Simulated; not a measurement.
## GdSi2Ni2: parallel and opposed starts

Aim: find out whether GdSi2Ni2 carries moments, and which collinear order costs least.

Program: an electronic-structure code. Level of theory: LDA with U = 6 eV on Gd f; plane-wave spin-polarised DFT, collinear, default PAW files, self-consistent single point. Results are calculated unless marked as measured.

### 1. The structure

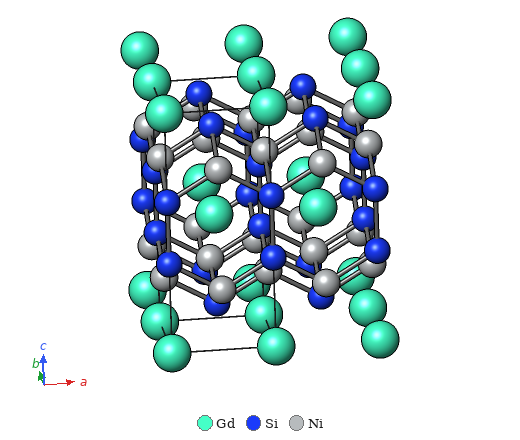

The starting structure, seen slightly off an axis (gadolinium teal, silicon blue, nickel light grey). 2×2×1 cells are drawn. This picture shows the conventional cell, with its axes. Some periodic images of atoms are drawn too.

### 2. Run 1 (ferro +++)

The first start has every moment pointing the same way.

Input file input.yaml:

```yaml
crystal:
  lattice:
    - [-1.98451764, 1.98451764, 4.7653204]
    - [1.98451764, -1.98451764, 4.7653204]
    - [1.98451764, 1.98451764, -4.7653204]
  atoms:
    - { symbol: Gd, position: [0.0, 0.0, 0.0], spin: 7.0 }
    - { symbol: Si, position: [0.62875996, 0.62875996, 0.0] }
    - { symbol: Si, position: [0.37124004, 0.37124004, 0.0] }
    - { symbol: Ni, position: [0.25, 0.75, 0.5], spin: 1.0 }
    - { symbol: Ni, position: [0.75, 0.25, 0.5], spin: 1.0 }
magnetization:
  spin_polarized: true
kpoints:
  mp_grid: { grid: [14, 14, 14] }
hamiltonian:
  xc: lda
  hubbard:
    sites: [{ species: Gd, l: f, u_eff: 6.0 }]
    projectors: ortho-atomic
scf:
  occupations: { method: fermi_dirac, width: 0.1 }
  lower_state_search: "off"
checkpoint:
  write: ground.run
  compress: false
  write_wavefunctions: false
  write_every: 100000
```

Started as:

```
$ dft run input.yaml --threads 4 --pin off --max-ram 8192MiB --backend cpu --events-out ev --progress --plain --runs-dir out
```

Numbers of over 12 decimals in the logs are rounded to 6 here.

Output:

```text
Engine: dft, aarch64-unknown-linux-gnu
Pseudopotentials: kind: paw
Pseudopotential: Gd, paw, valence charge 18, recommended cutoff 420 eV (normal), Gd.paw
Pseudopotential: Si, paw, valence charge 4, recommended cutoff 420 eV (normal), Si.paw
Pseudopotential: Ni, paw, valence charge 18, recommended cutoff 420 eV (normal), Ni.paw
Functional definition: SPW92
  exchange = slater_x
  correlation = pw_c
Crystal: 5 atoms, lattice volume = 75.069 Å³
Basis set: ecut = 420 eV, 1459 PW (Γ)
Bands: 43, of which v1, the nominal top of the filled ones, is band 31 counted from 1 (30 counted from 0)
Symmetry: 16 space group operations
Space group: I4/mmm (ITA 139), of the structure as read, at distance tolerance 4.2e-5 Å
Magnetic group: BNS 139.531 (UNI 1191), of the structure as read, at distance tolerance 4.2e-5 Å
k-points: 244 of 2744
Non-local potential: Gd, projectors of the file, l = 0: 3, l = 1: 2, l = 2: 2, l = 3: 3
Non-local potential: Si, projectors of the file, l = 0: 2, l = 1: 2, l = 2: 2
Non-local potential: Ni, projectors of the file, l = 0: 3, l = 1: 2, l = 2: 3, l = 3: 1
PAW form: soft (Blöchl's): semilocal exchange-correlation on the pseudo side does not see the compensation charge
PAW frozen core: Gd, regenerated for the run's functional, and the local potential with it (the file was generated under x = pbe(κ = 0.804, μ = 0.219515), c = pbe(β = 0.066725))
PAW frozen core: Si, regenerated for the run's functional, and the local potential with it (the file was generated under x = pbe(κ = 0.804, μ = 0.219515), c = pbe(β = 0.066725))
PAW frozen core: Ni, regenerated for the run's functional, and the local potential with it (the file was generated under x = pbe(κ = 0.804, μ = 0.219515), c = pbe(β = 0.066725))
PAW one-centre angular grid: Gd, 590 points (default); XC on 64 Gauss nodes
PAW one-centre angular grid: Si, 110 points (default); XC on 64 Gauss nodes
PAW one-centre angular grid: Ni, 590 points (default); XC on 64 Gauss nodes
Initial density: superposition of atomic densities (chi_scale 0.1, normalization cell, long waves kept (reshape's long-wave potential 0.00 eV rms))
Starting moments: Σ|m| = 9 μB on 3 of 5 sites
Initial wavefunctions: pseudopotential atomic-orbital guess
Functional: x = slater, c = lda
SCF iter   1: F=—  HF=-21892.897650 eV  |F-HF|=—  |Δ(HF+E_count)|=         —  Δρ=1.96e-1 (↑1.81e-1 ↓1.96e-1)  dr2=5.96e0  dr2_m=2.24e1  M=8.442 μB ∫|m|=8.561 μB  β_m=0.30  ethr=3.10e-3  ⟨swp⟩=6.4  Hψ=79632  notcnv=0
preconditioner: auto → Kerker (q_TF=auto, 2.643 Å⁻¹)  [metal: Δε(μ)=0.006 eV  Ē_g=9.679 eV  σ=0.100 eV  W_gap=0.01  n_scr=32 (ndim 8)  ℏωp=28.4 eV  f_vac=0.000  D(μ)=3.26/eV (n_scr^D=32)]
spin=Collinear: Kerker preconditioning applied to the charge; magnetization (m = ρ↑ − ρ↓) channel mixes plain (no charge-response kernel on spin).
SCF iter   2: F=—  HF=-21893.859347 eV  |F-HF|=—  |Δ(HF+E_count)|=   9.62e-1  Δρ=1.59e-1 (↑1.19e-1 ↓1.59e-1)  dr2=3.31e0  dr2_m=1.27e1  M=7.857 μB ∫|m|=7.939 μB  β_m=0.30  ethr=3.10e-3  ⟨swp⟩=2.8  Hψ=45180  notcnv=0  defer=990
SCF iter   3: F=—  HF=-21894.409333 eV  |F-HF|=—  |Δ(HF+E_count)|=   5.50e-1  Δρ=1.04e-1 (↑8.86e-2 ↓1.04e-1)  dr2=3.48e-1  dr2_m=6.34e0  M=7.834 μB ∫|m|=7.926 μB  β_m=0.30  ethr=3.10e-3  ⟨swp⟩=2.3  Hψ=33339  notcnv=0  defer=1368
SCF iter   4: F=—  HF=-21894.832385 eV  |F-HF|=—  |Δ(HF+E_count)|=   4.23e-1  Δρ=7.30e-2 (↑6.96e-2 ↓7.30e-2)  dr2=5.31e-2  dr2_m=3.49e0  M=7.736 μB ∫|m|=7.828 μB  β_m=0.30  ethr=5.62e-4  ⟨swp⟩=2.3  Hψ=36814  notcnv=0  defer=1359
SCF iter   5: F=—  HF=-21895.017758 eV  |F-HF|=—  |Δ(HF+E_count)|=   1.85e-1  Δρ=5.31e-2 (↑5.29e-2 ↓5.31e-2)  dr2=3.23e-2  dr2_m=1.93e0  M=7.643 μB ∫|m|=7.732 μB  β_m=0.30  ethr=8.56e-5  ⟨swp⟩=2.5  Hψ=35782  notcnv=0  defer=1359
SCF iter   6: F=—  HF=-21895.135718 eV  |F-HF|=—  |Δ(HF+E_count)|=   1.18e-1  Δρ=3.98e-2 (↑3.98e-2 ↓3.60e-2)  dr2=4.84e-2  dr2_m=9.76e-1  M=7.599 μB ∫|m|=7.687 μB  β_m=0.30  ethr=5.21e-5  ⟨swp⟩=2.5  Hψ=36955  notcnv=0  defer=1359
SCF iter   7: F=—  HF=-21895.190923 eV  |F-HF|=—  |Δ(HF+E_count)|=   5.52e-2  Δρ=2.92e-2 (↑2.92e-2 ↓2.65e-2)  dr2=1.39e-2  dr2_m=5.32e-1  M=7.532 μB ∫|m|=7.617 μB  β_m=0.30  ethr=5.21e-5  ⟨swp⟩=2.0  Hψ=27810  notcnv=0  defer=1308
Mixer restart at iter 7: flushing history
spin-set hold released at iteration 7 (site moments contracting): the magnetisation degrees of freedom join the quasi-Newton model from the next iteration; the mixer history was flushed
SCF iter   8: F=—  HF=-21895.221525 eV  |F-HF|=—  |Δ(HF+E_count)|=   3.06e-2  Δρ=2.09e-2 (↑2.09e-2 ↓2.05e-2)  dr2=3.33e-4  dr2_m=2.95e-1  M=7.475 μB ∫|m|=7.556 μB  β_m=0.65  ethr=2.25e-5  ⟨swp⟩=1.5  Hψ=27733  notcnv=0  defer=1285
SCF iter   9: F=—  HF=-21895.310344 eV  |F-HF|=—  |Δ(HF+E_count)|=   8.88e-2  Δρ=1.76e-2 (↑1.76e-2 ↓1.18e-2)  dr2=4.53e-1  dr2_m=5.96e-3  M=7.317 μB ∫|m|=7.391 μB  β_m=0.48  ethr=5.38e-7  ⟨swp⟩=4.1  Hψ=62575  notcnv=0  defer=1264
SCF iter  10: F=—  HF=-21895.263321 eV  |F-HF|=—  |Δ(HF+E_count)|=   4.70e-2  Δρ=5.96e-3 (↑1.80e-3 ↓5.96e-3)  dr2=1.14e-2  dr2_m=9.84e-3  M=7.293 μB ∫|m|=7.362 μB  β_m=0.74  ethr=5.38e-7  ⟨swp⟩=4.0  Hψ=61229  notcnv=0  defer=1260
SCF iter  11: F=—  HF=-21895.264226 eV  |F-HF|=—  |Δ(HF+E_count)|=   9.05e-4  Δρ=1.91e-3 (↑1.08e-3 ↓1.91e-3)  dr2=4.80e-4  dr2_m=1.51e-3  M=7.251 μB ∫|m|=7.315 μB  β_m=0.87  ethr=5.38e-7  ⟨swp⟩=2.5  Hψ=38831  notcnv=0  defer=1224
SCF iter  12: F=—  HF=-21895.264597 eV  |F-HF|=—  |Δ(HF+E_count)|=   3.72e-4  Δρ=6.79e-4 (↑6.79e-4 ↓1.28e-4)  dr2=3.10e-4  dr2_m=6.21e-5  M=7.224 μB ∫|m|=7.285 μB  β_m=0.68  ethr=5.38e-7  ⟨swp⟩=2.5  Hψ=36733  notcnv=0  defer=1224
SCF iter  13: F=—  HF=-21895.264344 eV  |F-HF|=—  |Δ(HF+E_count)|=   2.53e-4  Δρ=2.90e-4 (↑2.90e-4 ↓2.53e-4)  dr2=1.65e-4  dr2_m=9.09e-7  M=7.221 μB ∫|m|=7.281 μB  β_m=0.84  ethr=5.00e-7  ⟨swp⟩=2.0  Hψ=33186  notcnv=0  defer=1224
SCF iter  14: F=—  HF=-21895.264326 eV  |F-HF|=—  |Δ(HF+E_count)|=   1.78e-5  Δρ=1.58e-5 (↑1.58e-5 ↓1.47e-5)  dr2=8.17e-8  dr2_m=1.42e-7  M=7.220 μB ∫|m|=7.281 μB  β_m=0.81  ethr=1.61e-10  ⟨swp⟩=3.7  Hψ=75226  notcnv=0
SCF iter  15: F=—  HF=-21895.264327 eV  |F-HF|=—  |Δ(HF+E_count)|=   1.66e-7  Δρ=1.04e-5 (↑1.04e-5 ↓1.02e-5)  dr2=2.05e-7  dr2_m=4.18e-9  M=7.221 μB ∫|m|=7.281 μB  β_m=0.90  ethr=1.32e-10  ⟨swp⟩=3.0  Hψ=51046  notcnv=0
SCF iter  16: F=-21895.264327 eV  HF=-21895.264327 eV  |F-HF|=5.17e-9  |Δ(HF+E_count)|=   1.42e-8  Δρ=2.55e-6 (↑2.55e-6 ↓1.05e-6)  dr2=7.26e-9  dr2_m=5.66e-10  M=7.221 μB ∫|m|=7.281 μB  ethr=1.32e-10  ⟨swp⟩=1.1  Hψ=53051  notcnv=0
SCF 1 converged in 16 iterations: F = -21895.264327 eV  dr2 = 7.26e-9
  greatest PAW one-centre occupation: 1.002 electrons in one spin orbital (limit 2), on the Ni atom at site 4 (counted from 0), in its partial waves of l = 1
SCF converged after 16 iterations
Magnetization: 7.2207 μB (34.6103 up, 27.3897 down)
Absolute magnetization: 7.2815 μB (∫|ρ↑−ρ↓|, with the PAW one-centre terms)
Spin contamination: 0.0877 ħ² per cell (⟨S²⟩ above its minimum at these occupations)
Per-site moments (μB) at R_I (Å): [(7.067068, 1.263527), (-0.0078254, 0.947267), (-0.0078254, 0.947267), (0.023359, 0.947267), (0.023359, 0.947267)]
Free energy (F): -21895.264327 eV
Harris-Foulkes:  -21895.264327 eV  (|F-HF|=5.17e-9)
Internal energy: -21895.160714 eV  (E = F + TS)
E sigma→0 (E₀):  -21895.212520 eV
Entropy (-TS):   -0.103613 eV (-20.723 meV/atom)
Fermi energy:    14.266524 eV
--- Per-component energies (eV) ---
  E_band       = -651.554562
  E_kinetic    = 1064.426277
  E_local      = -11058.222688  (includes V_loc(G=0)·N_el)
  E_nonlocal   = 1620.453717
  E_hartree    = 4741.745240
  E_xc         = -516.784940
  E_vxc        = -574.401044  (∫ρ·V_xc dr)
  E_hubbard    = 0.110378  (on-site DFT+U / exact-exchange correction)
  E_vhub       = -20.845870  (the Hubbard potential's part of the band-sum identity)
  E_paw        = -10343.702305  (= ΣΔE_a)
  E_vpaw       = -1166.464364  (= ΣTr[D̂ρ^β])
  E_aug_tail   = 0.000889  (compensation charges beyond the density's cutoff)
  E_ewald      = -7405.503217
  E_core_change = 2.315936  (= ΣΔE_core)
  E_smearing   = -0.103613  (= −TS)
  E_closure    = -0.000000  (closes the sum)
  Σ components = -21895.264327   (vs F -21895.264327, Δ=0.00e0)
Occupation matrices written to <dir>
```

The job ended after 42 s (4 threads of Arm Neoverse V2, shared host; peak memory 1.4 GiB).

Site moment by atom:

| atom | site moment (μB) |
| --- | --- |
| Gd1 | 7.07 |
| Si2 | -0.01 |
| Si3 | -0.01 |
| Ni4 | 0.02 |
| Ni5 | 0.02 |

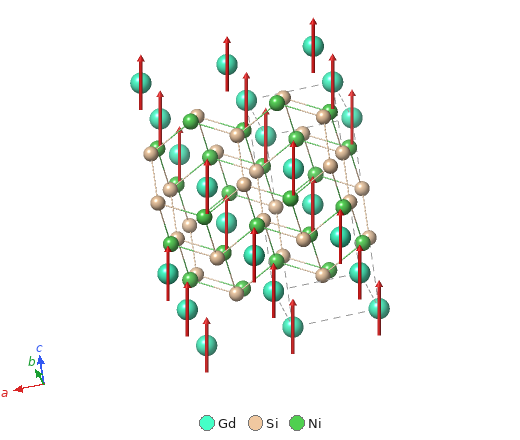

Site moment as arrows, the longest 7.07 μB. Up and down stand for the sign. Arrows give size and sign along the axis of quantisation, drawn up and down the page. 2×2×1 conventional cells are drawn. Some periodic images of atoms are drawn too.

The run ends ferromagnetic, with moments up to 7.07 μB; some typed moments fell under 0.15 μB.

### 3. Order 2, typed as ferri ++−

Opposed moments come next; the k mesh has the same density, so that energies compare.

input.yaml, as its differences from that of step 2:

```diff
@@ -10,3 +10,3 @@
     - { symbol: Ni, position: [0.25, 0.75, 0.5], spin: 1.0 }
-    - { symbol: Ni, position: [0.75, 0.25, 0.5], spin: 1.0 }
+    - { symbol: Ni, position: [0.75, 0.25, 0.5], spin: -1.0 }
 magnetization:
```

Output:

```text
[...]
Crystal: 5 atoms, lattice volume = 75.069 Å³
Basis set: ecut = 420 eV, 1459 PW (Γ)
Bands: 43, of which v1, the nominal top of the filled ones, is band 31 counted from 1 (30 counted from 0)
Symmetry: 8 space group operations
[...]
k-points: 244 of 2744 (time reversal used)
[...]
Starting moments: Σ|m| = 9 μB on 3 of 5 sites
[...]
SCF iter   1: F=—  HF=-21892.845803 eV  |F-HF|=—  |Δ(HF+E_count)|=         —  Δρ=2.05e-1 (↑1.74e-1 ↓2.05e-1)  dr2=5.34e0  dr2_m=2.29e1  M=7.503 μB ∫|m|=8.257 μB  β_m=0.30  ethr=3.10e-3  ⟨swp⟩=6.2  Hψ=79808  notcnv=0  defer=11
[...]
SCF iter  17: F=-21895.264327 eV  HF=-21895.264327 eV  |F-HF|=3.97e-9  |Δ(HF+E_count)|=  5.38e-10  Δρ=1.49e-6 (↑1.26e-6 ↓1.49e-6)  dr2=4.38e-9  dr2_m=8.81e-11  M=7.221 μB ∫|m|=7.281 μB  ethr=3.95e-11  ⟨swp⟩=1.4  Hψ=50661  notcnv=0
SCF 1 converged in 17 iterations: F = -21895.264327 eV  dr2 = 4.38e-9
[...]
SCF converged after 17 iterations
an eigenvalue changed by more than its tolerance at an iteration that met the thresholds in force, so the SCF went on 1 time: the last check found none over its tolerance
Magnetization: 7.2207 μB (34.6103 up, 27.3897 down)
Absolute magnetization: 7.2815 μB (∫|ρ↑−ρ↓|, with the PAW one-centre terms)
[...]
Per-site moments (μB) at R_I (Å): [(7.067069, 1.263527), (-0.00782533, 0.947267), (-0.00782533, 0.947267), (0.023350, 0.947267), (0.023347, 0.947267)]
Free energy (F): -21895.264327 eV
[...]
Internal energy: -21895.160714 eV  (E = F + TS)
E sigma→0 (E₀):  -21895.212520 eV
Entropy (-TS):   -0.103613 eV (-20.723 meV/atom)
Fermi energy:    14.266524 eV
[...]
Occupation matrices written to <dir>
```

The job ended after 84 s (4 threads; peak memory 1.5 GiB; 5.5 min of CPU time).

Site moment by atom:

| atom | site moment (μB) |
| --- | --- |
| Gd1 | 7.07 |
| Si2 | -0.01 |
| Si3 | -0.01 |
| Ni4 | 0.02 |
| Ni5 | 0.02 |

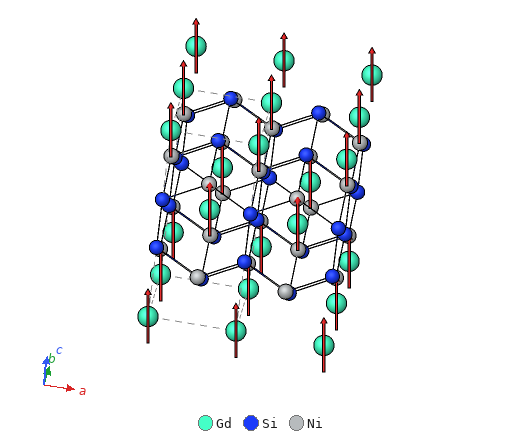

Site moment as arrows, the longest 7.07 μB. Up and down stand for the sign. Arrows give size and sign along the axis of quantisation, drawn up and down the page. 2×2×1 conventional cells are drawn. Some periodic images of atoms are drawn too.

The run ends ferromagnetic, with moments up to 7.07 μB; some typed moments fell under 0.15 μB.

### 4. Order 3, typed as antiferro q=(0,1/2,0) +−−++−

Wavevectors q are in fractions of the reciprocal vectors of the first cell as typed.

This order needs a doubled cell of 10 atoms.

input.yaml, the sections that differ from step 3:

```yaml
crystal:
  lattice:
    - [-1.98451764, 1.98451764, 4.7653204]
    - [3.96903528, -3.96903528, 9.5306408]
    - [1.98451764, 1.98451764, -4.7653204]
  atoms:
    - { symbol: Gd, position: [0.0, 0.0, 0.0], spin: 7.0 }
    - { symbol: Gd, position: [0.0, 0.5, 0.0], spin: -7.0 }
    - { symbol: Si, position: [0.62875996, 0.31437998, 0.0] }
    - { symbol: Si, position: [0.62875996, 0.81437998, 0.0] }
    - { symbol: Si, position: [0.37124004, 0.18562002, 0.0] }
    - { symbol: Si, position: [0.37124004, 0.68562002, 0.0] }
    - { symbol: Ni, position: [0.25, 0.375, 0.5], spin: -1.0 }
    - { symbol: Ni, position: [0.25, 0.875, 0.5], spin: 1.0 }
    - { symbol: Ni, position: [0.75, 0.125, 0.5], spin: 1.0 }
    - { symbol: Ni, position: [0.75, 0.625, 0.5], spin: -1.0 }
kpoints:
  mp_grid: { grid: [14, 7, 14] }
# magnetization, hamiltonian, scf, checkpoint: as in step 3
```

Output:

```text
[...]
Crystal: 10 atoms, lattice volume = 150.138 Å³
Basis set: ecut = 420 eV, 2933 PW (Γ)
Bands: 86, of which v1, the nominal top of the filled ones, is band 62 counted from 1 (61 counted from 0)
Symmetry: 4 space group operations
[...]
k-points: 372 of 1372
[...]
Starting moments: Σ|m| = 18 μB on 6 of 10 sites
[...]
Free energy (F): -43790.532718 eV
[...]
Internal energy: -43790.325316 eV  (E = F + TS)
E sigma→0 (E₀):  -43790.429017 eV
Entropy (-TS):   -0.207402 eV (-20.740 meV/atom)
Fermi energy:    14.260620 eV
[...]
Occupation matrices written to <dir>
[key lines of the parts left out:]
SCF converged after 17 iterations
Magnetization: 0.0000 μB (62.0000 up, 62.0000 down)
```

Wall time 4.1 min (4 threads); peak memory 6.8 GiB.

Site moment by atom:

| atom | site moment (μB) |
| --- | --- |
| Gd1 | 7.07 |
| Gd2 | -7.07 |
| Si3 | 0.00 |
| Si4 | 0.00 |
| Si5 | 0.00 |
| Si6 | 0.00 |
| Ni7 | -0.01 |
| Ni8 | 0.01 |
| Ni9 | 0.01 |
| Ni10 | -0.01 |

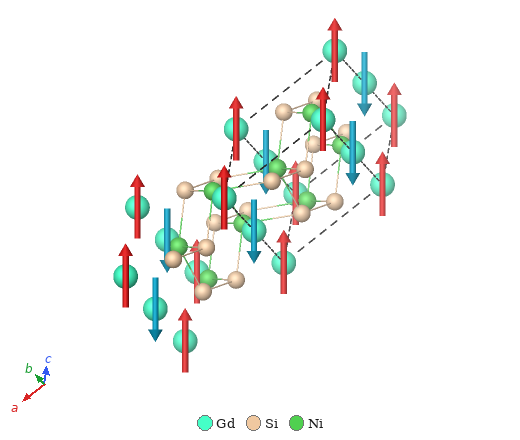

Site moment as arrows, the longest 7.07 μB. Up and down stand for the sign. Arrows give size and sign along the axis of quantisation, drawn up and down the page. The two directions have two colours. 2×1×1 cells are drawn. Some periodic images of atoms are drawn too.

The run ends antiferromagnetic, with moments up to 7.07 μB; some typed moments fell under 0.15 μB, 0.407 meV an atom below the first run in free energy.

(Part 1 of 2 ends here.)

[Logs and program files are shortened in this print: banners, set-up blocks, solver, clock and traceback lines can be left out without a mark of their own.]

[Logs are printed without paths, hosts, clocks, repeated set-up lines and the standing remarks that a program may print on its own settings, such as how far it seeks lower states.]

[Hosts, paths, dates, database ids (printed as entryN), source tags and the programs' standing remarks are cut or masked in the printed files.]

[Where a cell is said to come from a database of computed structures, the database is the Materials Project.]
